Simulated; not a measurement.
# CH₄: infrared and Raman lines

CH₄, cubic, space group I4̄3m (No. 217), with a = 4.251 Å. Zone-centre modes computed with LDA by linear response (a plane-wave cutoff of 1007 eV and 8 × 8 × 8 k-points). Each line is drawn with a width of 6 cm⁻¹, chosen for the plot; the lines are those of transverse modes, and the longitudinal ones of polar modes lie higher.

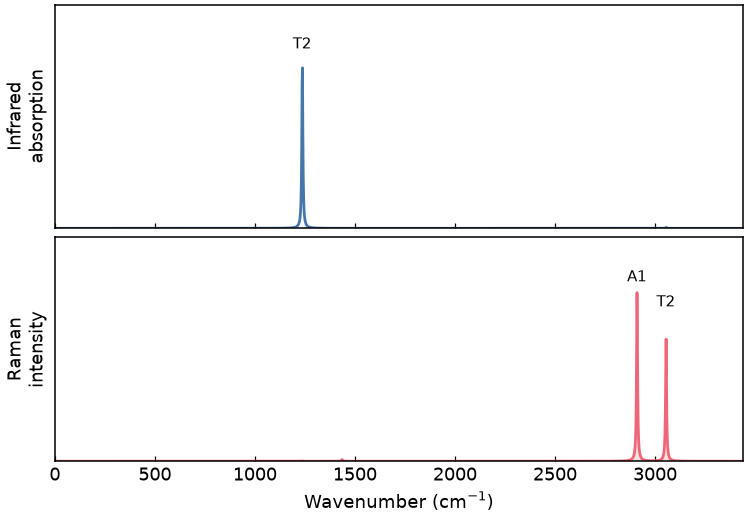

## Questions

1. At which wavenumber is the strongest infrared line?
2. How many lines does the infrared spectrum show, counting those above 3 % of the strongest?
3. Is there a mode that shows in both spectra, and what does that say about the crystal?

## Answers

1. 1237.0 cm⁻¹.
2. One, although there are 12 optical modes at the zone centre.
3. Yes, at 3055 cm⁻¹, so the crystal has no centre of inversion.

| frequency (cm⁻¹) | modes | symmetry | infrared (strongest = 100) | Raman (strongest = 100) |
| --- | --- | --- | --- | --- |
| 208.7 | 3 | T1 | 0 | 0 |
| 1237.0 | 3 | T2 | 100 | 0.2 |
| 1435.4 | 2 | E | 0 | 1.0 |
| 2909.9 | 1 | A1 | 0 | 100 |
| 3054.9 | 3 | T2 | 0.5 | 72 |

The structure is taken as given: this run doesn't tell whether it is the form that the compound takes at room conditions.

Measured cost: 47 s on 4 threads of Intel Xeon Platinum 8259CL at 2.50GHz (Skylake/Cascade Lake), shared host (DFPT phonons and Raman tensors, LDA, H4C, 5 atoms, k-mesh 8×8×8, cutoff 1006.8 eV).
